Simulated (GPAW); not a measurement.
# Monolayer TaSeS: surface electronic structure, part 6 of 7

Aim: the bands that angle-resolved photoemission would see on monolayer TaSeS, and the vacuum level. Spin–orbit coupling is left out of the bands unless a step names it.

GPAW 26.7.0; DFT, PBEsol, PAW datasets of GPAW, plane waves, scalar-relativistic.

So far, work function, upper face (eV): step 3 (relaxation) 5.05; step 4 (bands by layer) 5.05; step 6 (before relaxation) 5.08.

## (7) Constant-energy maps

Analysers record intensity over the zone at fixed energy, so the same weights are taken on a square grid of wave vectors.

File run.py:

```python
import json
import numpy as np
from ase import Atoms
from ase.parallel import paropen
from gpaw import GPAW, PW, FermiDirac, Mixer, MixerDif, setup_paths

setup_paths.insert(0, '.')
atoms = Atoms(['S', 'Ta', 'Se'],
              cell=[[3.433328, 0.0, 0.0], [-1.716664, 2.973349, 0.0], [0.0, 0.0, 18.210132]],
              scaled_positions=[[0.333333, 0.666667, 0.58621], [-0.0, 0.0, 0.505586], [0.666667, 0.333333, 0.413793]],
              pbc=(True, True, False),
              magmoms=[0.0, -0.6, 0.0])
params = dict(mode=PW(420),
              xc='PBEsol',
              kpts={'size': (12, 12, 1), 'gamma': True},
              occupations=FermiDirac(0.05),
              nbands=-8,
              maxiter=200,
              txt='gs.txt',
              mixer=MixerDif(0.05, 8, 80),
              poissonsolver={'dipolelayer': 'xy'})
atoms.calc = calc = GPAW(**params)
atoms.get_potential_energy()
ef = calc.get_fermi_level()
nk, ns = len(calc.get_ibz_k_points()), calc.get_number_of_spins()
out = dict(free=atoms.get_potential_energy(force_consistent=True), ef=ef, nel=calc.get_number_of_electrons(), cell=atoms.cell[:], frac=atoms.get_scaled_positions(wrap=False),
           eig=[[calc.get_eigenvalues(k, s) for k in range(nk)] for s in range(ns)], forces=atoms.get_forces(apply_constraint=False), moments=atoms.get_magnetic_moments())
out['v'] = calc.get_electrostatic_potential().mean(axis=(0, 1))
kpts = [[0.284175, -0.26201, 0.0], [0.355758, -0.297801, 0.0], [0.42734, -0.333592, 0.0], [0.498923, -0.369384, 0.0], ..., [0.0, 0.0, 0.0]]  # list cut here
bands = calc.fixed_density(kpts=kpts, symmetry='off', txt='bands.txt', convergence={'bands': -2})
out['band_e'] = [[bands.get_eigenvalues(k, s) for k in range(len(kpts))] for s in range(ns)]
bands.write('bands.gpw', mode='all')
with paropen('out.json', 'w') as f:
    json.dump(out, f, default=lambda a: a.tolist())
```

Run with:

```sh
> gpaw-setup -f PBEsol S > setup.log
> gpaw-setup -f PBEsol Ta > setup.log
> gpaw-setup -f PBEsol Se > setup.log
> OMP_NUM_THREADS=1 mpirun -n 4 gpaw python run.py > run.log
```

Numbers of over 12 decimals in the logs are rounded to 6 here.

Output:

```text
__  _  _
 | _ |_)|_||  |
 |__||  | ||/\| - 26.7.0

units:  Angstrom and eV
cores:  4
OpenMP: True

Versions:

Paths:

Git-hashes:

OMP_NUM_THREADS: 1

Environment variables:
  GPAW_CPUPY:          False
  GPAW_DEBUG:          False
  GPAW_MPI_BACKEND:    cgpaw
  GPAW_MPI_OPTIONS:    None
  GPAW_NO_C_EXTENSION: False
  GPAW_NO_GPU_MPI:     False
  GPAW_TRACE:          False
  GPAW_USE_GPUS:       False

Input parameters:
  mode=PW(ecut=420.0),
  kpts=MonkhorstPack(size=(12, 12, 1), gamma=True),
  maxiter=200,
  mixer=Pulay(name='pulay', nmaxold=8, beta=0.05, weight=80, sigma=0.015, g_ss=None),
  nbands=-8,
  occupations=Occupations(name='fermi-dirac', width=0.05, fixmagmom=False),
  poissonsolver=PoissonSolver(dipolelayer='xy'),
  xc=XC(name='PBEsol')

Diagonalizing LCAO Hamiltonian
Converting LCAO to pw mode

         S

       Ta
            Se

Atoms  # Å, Bohr magnetons
|   | symbol |         x |        y |         z |    initial magnetic moments |
|---|--------|-----------|----------|-----------|-----------------------------|
| 0 |      S | -0.000002 | 1.982234 | 10.674961 | ( 0.0000,  0.0000,  0.0000) |
| 1 |     Ta |  0.000000 | 0.000000 |  9.206788 | ( 0.0000,  0.0000, -0.6000) |
| 2 |     Se |  1.716666 | 0.991115 |  7.535225 | ( 0.0000,  0.0000,  0.0000) |

Unit cell  # Å
| periodic |         x |        y |         z |   lengths |     angles |
|----------|-----------|----------|-----------|-----------|------------|
|      yes |  3.433328 | 0.000000 |  0.000000 |  3.433328 |  90.000000 |
|      yes | -1.716664 | 2.973349 |  0.000000 |  3.433328 |  90.000000 |
|       no |  0.000000 | 0.000000 | 18.210132 | 18.210132 | 120.000002 |

Number of symmetries: 1
Symmetry operations  # r_c * U_cc + t_c -> r_c
|   | kind |            matrix            |
|---|------|------------------------------|
| 0 |  E   |  1, 0, 0,  0, 1, 0,  0, 0, 1 |

BZ-sampling:
  Number of BZ points: 144
  Number of IBZ points: 74

  Monkhorst-Pack size: [12, 12, 1]
  Monkhorst-Pack shift: [0.041667, 0.041667, 0.0]

K-points  # in reciprocal-cell coordinates
|     |                                coordinates |     weight |
|-----|--------------------------------------------|------------|
|   0 | ( -0.00000000,  -0.00000000,   0.00000000) | 0.00694444 |
|   1 | ( -0.00000000,   0.08333333,   0.00000000) | 0.01388889 |
|   2 | ( -0.00000000,   0.16666667,   0.00000000) | 0.01388889 |
|   3 | ( -0.00000000,   0.25000000,   0.00000000) | 0.01388889 |
|   4 | ( -0.00000000,   0.33333333,   0.00000000) | 0.01388889 |
|   5 | ( -0.00000000,   0.41666667,   0.00000000) | 0.01388889 |
|   6 | ( -0.00000000,   0.50000000,   0.00000000) | 0.00694444 |
|   7 | (  0.08333333,  -0.41666667,   0.00000000) | 0.01388889 |
|   8 | (  0.08333333,  -0.33333333,   0.00000000) | 0.01388889 |
|   9 | (  0.08333333,  -0.25000000,   0.00000000) | 0.01388889 |
| ... |                                            |            |
|  73 | (  0.50000000,   0.50000000,   0.00000000) | 0.00694444 |

Plane wave coefficients: 3660
Cutoff: 420.0 eV

Spin-components: 2 (collinear spins)
Bands:           21
Projectors:      16
Spin-degeneracy: 1
Datatype:        complex128

  Storage: CPU
  Wave functions: 178_473_792 bytes (44_618_448 per core)
  Projectors: 118_982_528 bytes (29_745_632 per core)

Parallelization:
  kpt:    4
  domain: 1
  band:   1

Density:
  Valence electrons: 25.0
  Components: 2
  Grid points: [18 18 90]
  Charge: 0.0  # |e|

Potential:
  Grid points: [18 18 90]

species:
  S:
    name:    Sulfur
    Z:       16.0
    valence: 6
    core:    10
    charge:  0.0  # [|e|]
    compensation charges:
      type: gauss
      rc: 0.24  # [Å]
      lmax: 2
    cutoffs:
      filter: 1.77  # [Å]
      core: 1.66  # [Å]
    projectors
    | kind |    occ | energy [eV] | rcut [Å] |
    |------|--------|-------------|----------|
    |   3s |  2.000 |     -17.192 |    0.974 |
    |   3p |  4.000 |      -6.978 |    0.979 |
    |    s |        |      10.020 |    0.974 |
    |    p |        |      20.234 |    0.979 |
    |    d |        |       0.000 |    0.900 |

    Using partial waves for S as LCAO basis

  Ta:
    name:    Tantalum
    Z:       73.0
    valence: 13
    core:    60
    charge:  0.0  # [|e|]
    compensation charges:
      type: gauss
      rc: 0.42  # [Å]
      lmax: 2
    cutoffs:
      filter: 2.36  # [Å]
      core: 3.45  # [Å]
    projectors
    | kind |    occ | energy [eV] | rcut [Å] |
    |------|--------|-------------|----------|
    |   5s |  2.000 |     -72.818 |    1.365 |
    |   6s |  2.000 |      -5.457 |    1.365 |
    |   5p |  6.000 |     -39.444 |    1.349 |
    |   6p |  0.000 |      -1.369 |    1.349 |
    |   5d |  3.000 |      -3.632 |    1.307 |
    |    d |        |      23.579 |    1.307 |

    Using partial waves for Ta as LCAO basis

  Se:
    name:    Selenium
    Z:       34.0
    valence: 6
    core:    28
    charge:  0.0  # [|e|]
    compensation charges:
      type: gauss
      rc: 0.27  # [Å]
      lmax: 2
    cutoffs:
      filter: 1.77  # [Å]
      core: 2.67  # [Å]
    projectors
    | kind |    occ | energy [eV] | rcut [Å] |
    |------|--------|-------------|----------|
    |   4s |  2.000 |     -17.281 |    0.847 |
    |   4p |  4.000 |      -6.511 |    1.005 |
    |    s |        |       9.930 |    0.847 |
    |    p |        |      20.700 |    1.005 |
    |    d |        |       0.000 |    0.847 |

    Using partial waves for Se as LCAO basis

Reference energy: -500944.671244  # eV

eigensolver:
  PPCG
  Converge bands: occupied
  niter=2

density mixing:
  Pulay-Mixer
  Linear mixing parameters: 0.05
  Old densities: 8
  Fourier metric: weight=80, sigma=0.015

occupation numbers:
  Fermi-Dirac:
    width: 0.0500  # eV

<gpaw.new.pw.poisson.DipoleLayerPWPoissonSolver object at 0x5e0fd7aa9550>
xc functional:
  name: PBEsol with 2 nearest neighbor stencil

Initialization done in: 2.174 s

convergence criteria:
- Maximum [total energy] change in last 3 cyles: 0.0005 eV / valence electron
- Maximum integral of absolute [dens]ity change: 0.0001 electrons / valence electron
- Maximum integral of absolute [eigenst]ate change: 4e-08 eV^2 / valence electron
maximum number of iterations: 200

SCF iterations
|iter     |     time |      energy | eigst |  dens |  magmom |
|---------|----------|-------------|-------|-------|---------|
|iter:   1|       0s |  -21.923998 | +0.13 |       |  -0.5989|
|iter:   2|       5s |  -21.859645 | -1.36 | -1.06 |  -0.5781|
|iter:   3|      10s |  -21.591710 | -1.65 | -1.10 |  -0.4694|
|iter:   4|      16s |  -21.563880 | -2.65 | -1.30 |  -0.4358|
|iter:   5|      21s |  -21.537594 | -2.50 | -1.36 |  -0.3569|
|iter:   6|      27s |  -21.539207 | -2.89 | -1.51 |  -0.2747|
|iter:   7|      32s |  -21.571757 | -2.43 | -1.70 |  -0.1398|
|iter:   8|      38s |  -21.541744 | -2.59 | -1.77 |  -0.1331|
|iter:   9|      43s |  -21.541996 | -3.93 | -2.29 |  -0.1167|
|iter:  10|      49s |  -21.542642c| -4.47 | -2.37 |  -0.0797|
|iter:  11|      54s |  -21.542718c| -5.04 | -2.62 |  -0.0736|
|iter:  12|      59s |  -21.543144c| -4.97 | -2.68 |  -0.0425|
|iter:  13|      65s |  -21.543259c| -5.52 | -2.94 |  -0.0290|
|iter:  14|      70s |  -21.543327c| -5.69 | -3.06 |  -0.0173|
|iter:  15|      76s |  -21.543357c| -5.84 | -3.25 |  -0.0078|
|iter:  16|      81s |  -21.543365c| -6.37 | -3.55 |  -0.0035|
|iter:  17|      86s |  -21.543365c| -7.32 | -3.82 |  -0.0031|
|iter:  18|      92s |  -21.543366c| -7.61c| -3.89 |  -0.0026|
|iter:  19|      96s |  -21.543366c| -7.51c| -3.99 |  -0.0021|
|iter:  20|      98s |  -21.543366c| -7.77c| -4.07c|  -0.0020|

Converged in 20 steps
SCF loop duration: 103.601 s (5.180 s/step)
Energy contributions relative to reference atoms: (reference = -500944.671244)

Energy contributions:
  Kinetic:          18.362145
  Coulomb:         -20.350824
  Zero:             -0.268364
  External:          0.000000
  Xc:              -19.279482
  Entropy:          -0.013682
  Spinorbit:         0.000000
  ----------------------------
  Free energy:     -21.550207
  Extrapolated:    -21.543366

dipole moment: (-5.655304, -10.986613, -0.021049)  # |e|*Ang

Total magnetic moment: (0.000000, 0.000000, -0.002004)

Local magnetic moments
|        x |        y |         z |
|----------|----------|-----------|
| 0.000000 | 0.000000 |  0.000024 |  # S    0
| 0.000000 | 0.000000 | -0.001500 |  # Ta   1
| 0.000000 | 0.000000 |  0.000149 |  # Se   2

Fermi level: -0.635
Eigenvalues  # (at kpt = [-0.000, -0.000, 0.000])
| band index |      eig [eV] | occ [0-1] |      eig [eV] | occ [0-1] |
|------------|---------------|-----------|---------------|-----------|
|          0 |       -69.311 |     1.000 |       -69.312 |     1.000 |
|        ... |               |           |               |           |
|          4 |       -15.363 |     1.000 |       -15.363 |     1.000 |
|          5 |       -14.014 |     1.000 |       -14.014 |     1.000 |
|          6 |        -6.758 |     1.000 |        -6.758 |     1.000 |
|          7 |        -4.344 |     1.000 |        -4.344 |     1.000 |
|          8 |        -4.344 |     1.000 |        -4.344 |     1.000 |
|          9 |        -3.220 |     1.000 |        -3.220 |     1.000 |
|         10 |        -1.020 |     1.000 |        -1.019 |     1.000 |
|         11 |        -1.020 |     1.000 |        -1.019 |     1.000 |
|         12 |        -0.580 |     0.253 |        -0.582 |     0.259 |
|         13 |        -0.580 |     0.253 |        -0.582 |     0.259 |
|         14 |        -0.277 |     0.001 |        -0.279 |     0.001 |
|         15 |         3.359 |     0.000 |         3.359 |     0.000 |
|         16 |         3.383 |     0.000 |         3.383 |     0.000 |
|         17 |         3.383 |     0.000 |         3.383 |     0.000 |
|         18 |         4.075 |     0.000 |         4.075 |     0.000 |
|         19 |         4.301 |     0.000 |         4.301 |     0.000 |
|         20 |         4.686 |     0.000 |         4.686 |     0.000 |

No gap
No difference between direct/indirect transitions
vacuum-level: 4.231  # V
Workfunctions: 5.052, 4.679 eV (top, bottom)

Forces  # eV/Ang
|        x |        y |        z |
|----------|----------|----------|
|  0.00001 |  0.00000 | -0.00499 |  # S    0
| -0.00000 |  0.00000 |  0.00312 |  # Ta   1
| -0.00001 | -0.00000 |  0.00004 |  # Se   2

Force computation time: 0.257  # s

timing:  # [seconds]
  Total:  215.688  # ━━━━━━━━━━━━━━━━━━━━━━━━━━━━━━━━━━━━━━━━━━━━━━━━━━━━━━━━
  Init:     1.750  # ╸
  SCF:    103.601  # ━━━━━━━━━━━━━━━━━━━━━━━━━━━
  Forces:   0.257  #

Max RSS: 406.414  # MiB
```

The job ended after 3.6 min (4 MPI ranks of Arm Neoverse V1, shared host).

This step gave:

* free energy: -21.55 eV
* Fermi energy: -0.6346 eV
* work function, upper face: 5.052 eV
* work function, lower face: 4.678 eV

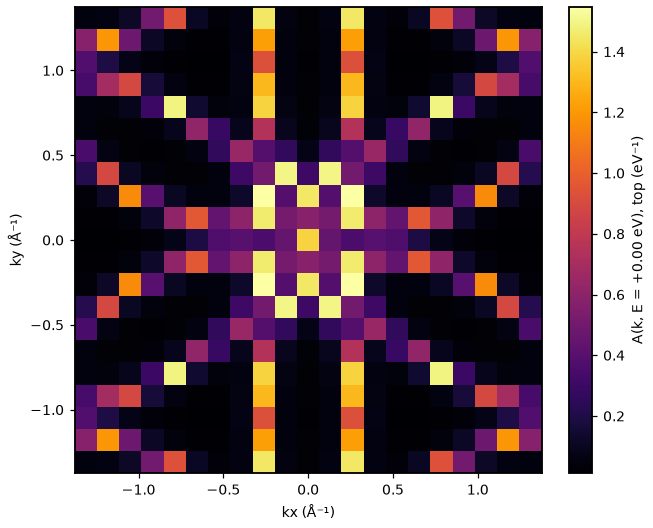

A(k, E = +0.00 eV), top over kx and ky. Zero: Fermi level; centre [0, 0, 0]; axes [1, 0, 0], [0, 1, 0].

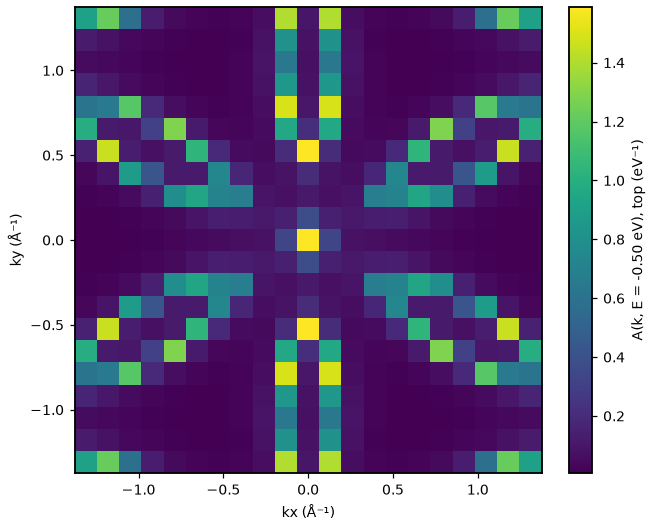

A(k, E = -0.50 eV), top over kx and ky. Zero: Fermi level; centre [0, 0, 0]; axes [1, 0, 0], [0, 1, 0].

Levels are drawn here with a half width of 0.1 eV, so heights of A(k,E) don't compare between steps with other widths.

In the map at +0.00 eV the intensity peaks 0.37 Å⁻¹ from the map's centre (the map runs past the first zone), and 25 % of the points pass 30 % of that peak; the grid step of 0.13 Å⁻¹ is coarse against sharp contours.

[end of part 6 of 7]

[Logs are printed without paths, hosts, clocks, repeated set-up lines and the standing remarks that a program may print on its own settings, such as how far it seeks lower states.]

[Hosts, paths, dates, database ids (printed as entryN), source tags and the programs' standing remarks are cut or masked in the printed files.]

[Maps of the electrostatic potential energy from the unnamed code leave out the sawtooth potential of an applied field or a dipole correction, so their vacuum need not be flat; work functions include it.]
